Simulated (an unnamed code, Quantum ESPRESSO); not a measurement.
# CeS (Fm-3m): phonons and their coupling to the electrons

How strong is the electron-phonon coupling in CeS (Fm-3m)?

Program: Quantum ESPRESSO 7.5. Level of theory: DFT PBEsol, scalar-relativistic, plane waves, PseudoDojo norm-conserving, 4f in core pseudopotentials. Results are calculated unless marked as measured.

## (1) The structure

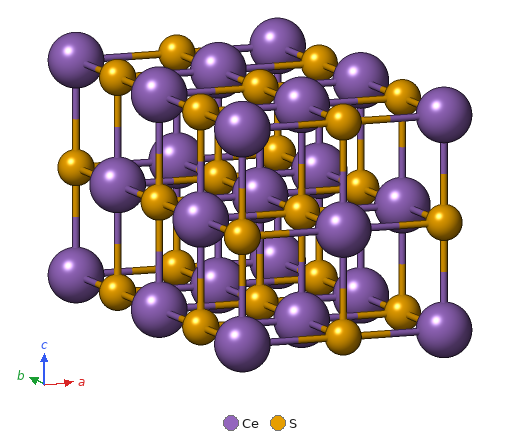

The starting structure, seen slightly off an axis (cerium purple, sulfur orange). 1×2×1 cells are drawn. This picture shows the conventional cell, with its axes. Some periodic images of atoms are drawn too.

## (2) A probe with smearing

Before anything dear is run, a loose run with smearing shows whether this is a metal and how far the cell is from rest.

probe.in reads:

```
&CONTROL
  calculation = 'scf'
  prefix      = 'x'
  outdir      = './tmp'
  pseudo_dir  = './pseudo'
  tprnfor     = .true.
  tstress     = .true.
  verbosity   = 'high'
/
&SYSTEM
  ibrav       = 0
  nat         = 2
  ntyp        = 2
  ecutwfc     = 40.0
  input_dft   = 'pbesol'
  occupations = 'smearing'
  smearing    = 'gaussian'
  degauss     = 0.01
/
&ELECTRONS
  conv_thr         = 1.0d-07
  mixing_beta      = 0.7
  electron_maxstep = 100
/
ATOMIC_SPECIES
 Ce    140.1160  Ce.upf
 S      32.0600  S.upf
CELL_PARAMETERS angstrom
    -2.889000000    0.000000000    2.889000000
     0.000000000    2.889000000    2.889000000
    -2.889000000    2.889000000    0.000000000
ATOMIC_POSITIONS crystal
 Ce     0.000000000   0.000000000   0.000000000
 S      0.500000000   0.500000000   0.500000000
K_POINTS automatic
 6 6 6 0 0 0
```

The run is started by

```
> OMP_NUM_THREADS=1 mpirun -n 4 pw.x -nk 4 -in probe.in > probe.out
```

What it wrote:

```text
[banners, grids, parts of the stress and lines that vanish by symmetry left out]
Program PWSCF v.7.5
     IMPORTANT: XC functional enforced from input :
     Exchange-correlation= PBESOL
                           (   1   4  10   8   0   0   0)
[...]
kinetic-energy cutoff     =      40.0000  Ry
     charge density cutoff     =     160.0000  Ry
     scf convergence threshold =      1.0E-07
[...]
Exchange-correlation= PBESOL
                           (   1   4  10   8   0   0   0)
[...]
48 Sym. Ops., with inversion, found
[...]
(     0          1          0      )
                  (     0          0          1      )
[...]
(  0.0000000  1.0000000  0.0000000 )
                  ( -0.0000000 -0.0000000  1.0000000 )
[...]
(     1          0         -1      )
[...]
( -0.0000000 -1.0000000 -0.0000000 )
[...]
(     0          1         -1      )
                  (     0          1          0      )
[...]
( -1.0000000  0.0000000  0.0000000 )
                  (  0.0000000  1.0000000 -0.0000000 )
[...]
number of k points=    16  Gaussian smearing, width (Ry)=  0.0100
[...]
End of self-consistent calculation
[...]
the Fermi energy is    12.3285 ev
!    total energy              =     -93.68142643 Ry
[...]
convergence has been achieved in   7 iterations
[...]
atom    1 type  1   force =     0.00000000   -0.00000000    0.00000000
     atom    2 type  2   force =     0.00000000    0.00000000   -0.00000000
[...]
Total force =     0.000000     Total SCF correction =     0.000000
[...]
total   stress  (Ry/bohr**3)                   (kbar)     P=        7.34
[...]
XML data file, charge density, pseudopotentials, collected wavefunctions

   JOB DONE.
```

It took 1.8 s on 4 MPI ranks of Arm Neoverse V1, shared host; 6.7 s of CPU time.

Read from the output:

```yaml
volume_per_atom: 24.11 Å³
pressure: 0.734 GPa
gap_on_the_k_mesh: 0 eV
```

No gap opens on this mesh, so smearing is kept; the start stands at 0.73 GPa.

## (3) Relaxing the cell and atoms

Frequencies change by per cents with a per cent of volume, so the structure is first brought to rest at this level of theory.

relax.in reads:

```
&CONTROL
  calculation   = 'vc-relax'
  prefix        = 'x'
  outdir        = './tmp'
  pseudo_dir    = './pseudo'
  tprnfor       = .true.
  tstress       = .true.
  forc_conv_thr = 2.0d-05
  etot_conv_thr = 1.0d-07
  nstep         = 40
/
&SYSTEM
  ibrav       = 0
  nat         = 2
  ntyp        = 2
  ecutwfc     = 40.0
  input_dft   = 'pbesol'
  occupations = 'smearing'
  smearing    = 'mv'
  degauss     = 0.02
/
&ELECTRONS
  conv_thr         = 1.0d-11
  mixing_beta      = 0.7
  electron_maxstep = 100
/
&IONS
/
&CELL
  press_conv_thr = 0.2
/
ATOMIC_SPECIES
 Ce    140.1160  Ce.upf
 S      32.0600  S.upf
CELL_PARAMETERS angstrom
    -2.889000000    0.000000000    2.889000000
     0.000000000    2.889000000    2.889000000
    -2.889000000    2.889000000    0.000000000
ATOMIC_POSITIONS crystal
 Ce     0.000000000   0.000000000   0.000000000
 S      0.500000000   0.500000000   0.500000000
K_POINTS automatic
 10 10 10 0 0 0
```

The run is started by

```
> OMP_NUM_THREADS=1 mpirun -n 4 pw.x -nk 4 -in relax.in > relax.out
```

What it wrote:

```text
[banners, grids, parts of the stress and lines that vanish by symmetry left out]
[banner, memory and clock lines left out]
Program PWSCF v.7.5

[...]
Exchange-correlation= PBESOL
                           (   1   4  10   8   0   0   0)
[...]
kinetic-energy cutoff     =      40.0000  Ry
     charge density cutoff     =     160.0000  Ry
     scf convergence threshold =      1.0E-11
[...]
energy convergence thresh.=      1.0E-07
     force convergence thresh. =      2.0E-05
     press convergence thresh. =      2.0E-01
     Exchange-correlation= PBESOL
                           (   1   4  10   8   0   0   0)
[...]
48 Sym. Ops., with inversion, found
[...]
number of k points=    47  Marzari-Vanderbilt smearing, width (Ry)=  0.0200
[...]
End of self-consistent calculation
[...]
the Fermi energy is    12.2347 ev
!    total energy              =     -93.67895844 Ry
[...]
convergence has been achieved in  11 iterations
[...]
atom    1 type  1   force =    -0.00000000    0.00000000    0.00000000
     atom    2 type  2   force =     0.00000000   -0.00000000   -0.00000000
     Total force =     0.000000     Total SCF correction =     0.000000
[...]
total   stress  (Ry/bohr**3)                   (kbar)     P=        8.25
[...]
number of bfgs steps    =   0
[...]
CELL_PARAMETERS (angstrom)
[...]
ATOMIC_POSITIONS (crystal)
Ce              -0.0000000000        0.0000000000        0.0000000000
S                0.5000000000        0.5000000000        0.5000000000
[...]
New effective cutoffs (rho, wfc):  159.49   39.88
[...]
End of self-consistent calculation
[...]
the Fermi energy is    12.1795 ev
!    total energy              =     -93.67901616 Ry
[...]
convergence has been achieved in   5 iterations
[...]
atom    1 type  1   force =    -0.00000000    0.00000000    0.00000000
     atom    2 type  2   force =     0.00000000   -0.00000000   -0.00000000
     Total force =     0.000000     Total SCF correction =     0.000000
[...]
total   stress  (Ry/bohr**3)                   (kbar)     P=        4.16
[...]
number of bfgs steps    =   1
[...]
CELL_PARAMETERS (angstrom)
[...]
ATOMIC_POSITIONS (crystal)
Ce               0.0000000000        0.0000000000        0.0000000000
S                0.5000000000        0.5000000000        0.5000000000
[...]
New effective cutoffs (rho, wfc):  159.04   39.76
[...]
End of self-consistent calculation
[...]
the Fermi energy is    12.1233 ev
!    total energy              =     -93.67903623 Ry
[...]
convergence has been achieved in   7 iterations
[...]
atom    1 type  1   force =     0.00000000    0.00000000    0.00000000
     atom    2 type  2   force =     0.00000000    0.00000000    0.00000000
     Total force =     0.000000     Total SCF correction =     0.000000
[...]
total   stress  (Ry/bohr**3)                   (kbar)     P=        0.06
[...]
number of bfgs steps    =   2
[...]
small trust_radius: resetting bfgs history
[...]
CELL_PARAMETERS (angstrom)
[...]
ATOMIC_POSITIONS (crystal)
Ce              -0.0000000000        0.0000000000        0.0000000000
S                0.5000000000        0.5000000000        0.5000000000
[...]
New effective cutoffs (rho, wfc):  159.03   39.76
[...]
End of self-consistent calculation
[...]
the Fermi energy is    12.1229 ev
!    total energy              =     -93.67903623 Ry
[...]
convergence has been achieved in   4 iterations
[...]
atom    1 type  1   force =     0.00000000   -0.00000000    0.00000000
     atom    2 type  2   force =     0.00000000    0.00000000   -0.00000000
     Total force =     0.000000     Total SCF correction =     0.000000
[...]
total   stress  (Ry/bohr**3)                   (kbar)     P=        0.03
[...]
bfgs converged in   4 scf cycles and   3 bfgs steps
[...]
End of BFGS Geometry Optimization
     Final enthalpy           =     -93.6790362301 Ry
     File ./tmp/x.bfgs deleted, as requested
[...]
CELL_PARAMETERS (angstrom)
[...]
ATOMIC_POSITIONS (crystal)
Ce              -0.0000000000        0.0000000000        0.0000000000
S                0.5000000000        0.5000000000        0.5000000000
[...]
Final scf calculation at the relaxed structure.
[...]
kinetic-energy cutoff     =      40.0000  Ry
     charge density cutoff     =     160.0000  Ry
     scf convergence threshold =      1.0E-13
[...]
press convergence thresh. =      2.0E-01
     Exchange-correlation= PBESOL
                           (   1   4  10   8   0   0   0)
[...]
48 Sym. Ops., with inversion, found
[...]
number of k points=    47  Marzari-Vanderbilt smearing, width (Ry)=  0.0200
[...]
c_bands:  1 eigenvalues not converged
     c_bands:  1 eigenvalues not converged
     c_bands:  1 eigenvalues not converged
     c_bands:  1 eigenvalues not converged
[...]
End of self-consistent calculation
[...]
the Fermi energy is    12.1229 ev
!    total energy              =     -93.67908633 Ry
[...]
convergence has been achieved in  12 iterations
[...]
atom    1 type  1   force =     0.00000000    0.00000000    0.00000000
     atom    2 type  2   force =     0.00000000    0.00000000   -0.00000000
     Total force =     0.000000     Total SCF correction =     0.000000
[...]
total   stress  (Ry/bohr**3)                   (kbar)     P=        0.25
[...]
XML data file, charge density, pseudopotentials, collected wavefunctions
```

Wall time 14 s (4 MPI ranks).

The steps of the relaxation:

```tsv
step	energy less that of the first step (eV)	largest force (eV/Å)	pressure (GPa)	volume (Å³)
1	0.0000	0.0000	0.82	48.23
2	-0.0008	0.0000	0.42	48.43
3	-0.0011	0.0000	0.01	48.64
4	-0.0011	0.0000	0.00	48.64
5	-0.0017	0.0000	0.03	48.64
```

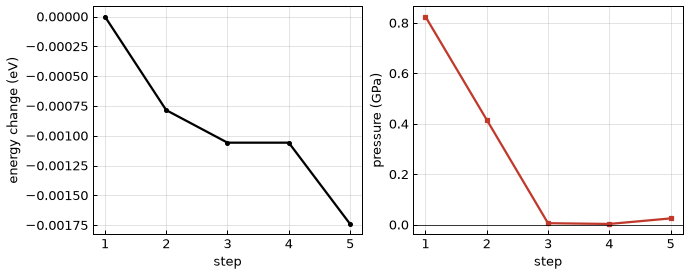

Energy and pressure along the relaxation.

```tsv
conventional cell, symmetrised	before	after	change
a (Å)	5.778	5.794	+0.3 %
b (Å)	5.778	5.794	+0.3 %
c (Å)	5.778	5.794	+0.3 %
volume (Å³/atom)	24.11	24.32	+0.9 %
```

Final coordinates:

```
CELL_PARAMETERS angstrom
-2.89722 0.00000 2.89722
0.00000 2.89722 2.89722
-2.89722 2.89722 0.00000
ATOMIC_POSITIONS crystal
Ce 0.00000 0.00000 0.00000
S 0.50000 0.50000 0.50000
```

The last row of the table of steps is pw.x's closing run on a basis chosen anew for the final cell, so its energy can jump.

This step gave:

```yaml
volume_per_atom: 24.32 Å³
pressure: 0.02500 GPa
```

The volume changes by +0.9 % from the cell with which this run began.

## (4) Ground state

The response is built on this ground state, so it is converged far tighter than an energy would need. Smearing stays on, as the first look found no gap above 0.3 eV.

scf.in reads:

```
&CONTROL
  calculation = 'scf'
  prefix      = 'x'
  outdir      = './tmp'
  pseudo_dir  = './pseudo'
  tprnfor     = .true.
  tstress     = .true.
/
&SYSTEM
  ibrav       = 0
  nat         = 2
  ntyp        = 2
  ecutwfc     = 40.0
  input_dft   = 'pbesol'
  occupations = 'smearing'
  smearing    = 'mv'
  degauss     = 0.02
/
&ELECTRONS
  conv_thr         = 1.0d-12
  mixing_beta      = 0.7
  electron_maxstep = 100
/
ATOMIC_SPECIES
 Ce    140.1160  Ce.upf
 S      32.0600  S.upf
CELL_PARAMETERS angstrom
    -2.897218249    0.000000000    2.897218249
     0.000000000    2.897218249    2.897218249
    -2.897218249    2.897218249    0.000000000
ATOMIC_POSITIONS crystal
 Ce     0.000000000   0.000000000   0.000000000
 S      0.500000000   0.500000000   0.500000000
K_POINTS automatic
 12 12 12 0 0 0
```

The run is started by

```
> OMP_NUM_THREADS=1 mpirun -n 4 pw.x -nk 4 -in scf.in > scf.out
```

What it wrote:

```text
[banners, grids, parts of the stress and lines that vanish by symmetry left out]
[banner, memory and clock lines left out]
Program PWSCF v.7.5

[...]
Exchange-correlation= PBESOL
                           (   1   4  10   8   0   0   0)
[...]
kinetic-energy cutoff     =      40.0000  Ry
     charge density cutoff     =     160.0000  Ry
     scf convergence threshold =      1.0E-12
[...]
Exchange-correlation= PBESOL
                           (   1   4  10   8   0   0   0)
[...]
48 Sym. Ops., with inversion, found
[...]
number of k points=    72  Marzari-Vanderbilt smearing, width (Ry)=  0.0200
[...]
End of self-consistent calculation
[...]
the Fermi energy is    12.0737 ev
!    total energy              =     -93.67938191 Ry
[...]
convergence has been achieved in  12 iterations
[...]
atom    1 type  1   force =     0.00000000    0.00000000   -0.00000000
     atom    2 type  2   force =    -0.00000000   -0.00000000    0.00000000
     Total force =     0.000000     Total SCF correction =     0.000000
[...]
total   stress  (Ry/bohr**3)                   (kbar)     P=       -0.17
[...]
XML data file, charge density, pseudopotentials, collected wavefunctions
```

Wall time 6.3 s (4 MPI ranks).

Read from the output:

| Item | Value |
| --- | --- |
| pressure | -0.017 GPa |

The cell stands at -0.017 GPa, close enough for phonons.

## (5) Levels on a dense mesh

The coupling is a sum over pairs of states at the Fermi level and needs a much denser mesh than the density does.

scf_fit.in, as its differences from scf.in of step 4:

```diff
@@ -17,5 +17,6 @@
   degauss     = 0.02
+  la2F        = .true.
 /
 &ELECTRONS
-  conv_thr         = 1.0d-12
+  conv_thr         = 1.0d-10
   mixing_beta      = 0.7
@@ -34,2 +35,2 @@
 K_POINTS automatic
- 12 12 12 0 0 0
+ 24 24 24 0 0 0
```

The run is started by

```
> OMP_NUM_THREADS=1 mpirun -n 4 pw.x -nk 4 -in scf_fit.in > scf_fit.out
```

What it wrote:

```text
[banners, grids, parts of the stress and lines that vanish by symmetry left out]
[banner, memory and clock lines left out]
Program PWSCF v.7.5

[...]
Exchange-correlation= PBESOL
                           (   1   4  10   8   0   0   0)
[...]
kinetic-energy cutoff     =      40.0000  Ry
     charge density cutoff     =     160.0000  Ry
     scf convergence threshold =      1.0E-10
[...]
Exchange-correlation= PBESOL
                           (   1   4  10   8   0   0   0)
[...]
48 Sym. Ops., with inversion, found
[...]
number of k points=   413  Marzari-Vanderbilt smearing, width (Ry)=  0.0200
[...]
c_bands:  1 eigenvalues not converged
[...]
End of self-consistent calculation
[...]
the Fermi energy is    12.0877 ev
!    total energy              =     -93.67924029 Ry
[...]
convergence has been achieved in  10 iterations
[...]
atom    1 type  1   force =     0.00000000    0.00000000    0.00000000
     atom    2 type  2   force =    -0.00000000   -0.00000000   -0.00000000
     Total force =     0.000000     Total SCF correction =     0.000000
[...]
total   stress  (Ry/bohr**3)                   (kbar)     P=        0.04
[...]
XML data file, charge density, pseudopotentials, collected wavefunctions
```

The job ended after 28 s (4 MPI ranks).

This step gave:

```
pressure : 0.004 GPa
```

## (6) Self-consistent run for the response

The run on the dense mesh left its levels for the electron-phonon sums; ph.x needs the ground state on the coarse mesh, so pw.x runs once more in the same folder.

scf.in is that of step 4.

The run is started by

```
> OMP_NUM_THREADS=1 mpirun -n 4 pw.x -nk 4 -in scf.in > scf.out
```

What it wrote:

```text
[banners, grids, parts of the stress and lines that vanish by symmetry left out]
[banner, memory and clock lines left out]
Program PWSCF v.7.5

[...]
Exchange-correlation= PBESOL
                           (   1   4  10   8   0   0   0)
[...]
kinetic-energy cutoff     =      40.0000  Ry
     charge density cutoff     =     160.0000  Ry
     scf convergence threshold =      1.0E-12
[...]
Exchange-correlation= PBESOL
                           (   1   4  10   8   0   0   0)
[...]
48 Sym. Ops., with inversion, found
[...]
number of k points=    72  Marzari-Vanderbilt smearing, width (Ry)=  0.0200
[...]
End of self-consistent calculation
[...]
the Fermi energy is    12.0737 ev
!    total energy              =     -93.67938191 Ry
[...]
convergence has been achieved in  12 iterations
[...]
atom    1 type  1   force =     0.00000000    0.00000000   -0.00000000
     atom    2 type  2   force =    -0.00000000   -0.00000000    0.00000000
     Total force =     0.000000     Total SCF correction =     0.000000
[...]
total   stress  (Ry/bohr**3)                   (kbar)     P=       -0.17
[...]
XML data file, charge density, pseudopotentials, collected wavefunctions
```

Wall time 6.5 s (4 MPI ranks).

Read from the output:

| Item | Value |
| --- | --- |
| pressure | -0.017 GPa |

(Continued in part 2 of 4.)

[Host names and launcher messages were left out of these logs when they were recorded.]

[Logs are printed without paths, hosts, clocks, repeated set-up lines and the standing remarks that a program may print on its own settings, such as how far it seeks lower states.]

[Hosts, paths, dates, database ids (printed as entryN), source tags and the programs' standing remarks are cut or masked in the printed files.]
